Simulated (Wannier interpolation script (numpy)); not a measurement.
# Spin Hall conductivity of Os as the cell is strained

Osmium (Os) (space group P6₃/mmc, No. 194), with a = 2.734 Å and c = 4.320 Å. Bands with spin–orbit coupling from PBE in Quantum ESPRESSO were turned into Wannier functions on 6 × 6 × 3 k-points and interpolated to 90 × 90 × 45 for the sum, with Fermi occupations at 300 K. In σ^z_xy the upper letter is the direction of the spin, the lower ones those of current and field. The unit, (ħ/e) S/cm, gives half the numbers of ħ/2e. Here x lies along a and z along c. The other runs scale all edges of this cell.

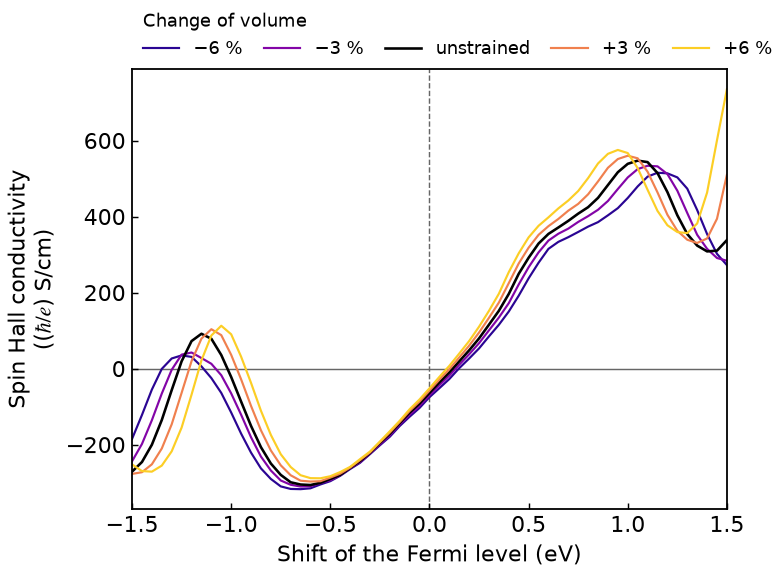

| change of volume | cell volume (Å³) | spin Hall conductivity σ^z_xy at the Fermi level ((ħ/e) S/cm) |
| --- | --- | --- |
| −6 % | 26.29 | −75 |
| −3 % | 27.13 | −69 |
| unstrained | 27.96 | −63 |
| +3 % | 28.80 | −57 |
| +6 % | 29.64 | −51 |

At the Fermi level the spin Hall conductivity σ^z_xy rises steadily from −75 to −51 (ħ/e) S/cm as the cell grows. Each curve has its own Fermi level as zero. The sums over the strained cells run over 90 × 90 × 45 or 96 × 96 × 48 points. This is the intrinsic part alone; skew scattering and side jump are left out.

Unless a measurement is named, the values are calculated.

Measured cost of this study's runs, whether or not they are used above (PBE, spin-orbit, Os, 2 atoms, cutoff 857.2 eV), on shared hosts:

| program | run | k-mesh | hardware | runs | wall time |
| --- | --- | --- | --- | --- | --- |
| Quantum ESPRESSO's pw.x | SCF | 9×9×5 | 4 MPI ranks of Arm Neoverse V1 | 5 | 27 to 35 s each |
| Quantum ESPRESSO's pw.x | states at fixed density | 6×6×3 | 4 MPI ranks of Arm Neoverse V1 | 5 | 1.8 to 2.2 min each |
| Wannier interpolation script | sums over meshes up to 90×90×45 | 6×6×3 | 4 threads of Arm Neoverse V1 | 4 | 44 to 45 s each |
| Wannier interpolation script | sums over meshes up to 96×96×48 | 6×6×3 | 4 threads of Arm Neoverse V1 | 1 | 49 s |

Each time is that of one step. Some steps read the files of earlier runs, which need not all be listed here.
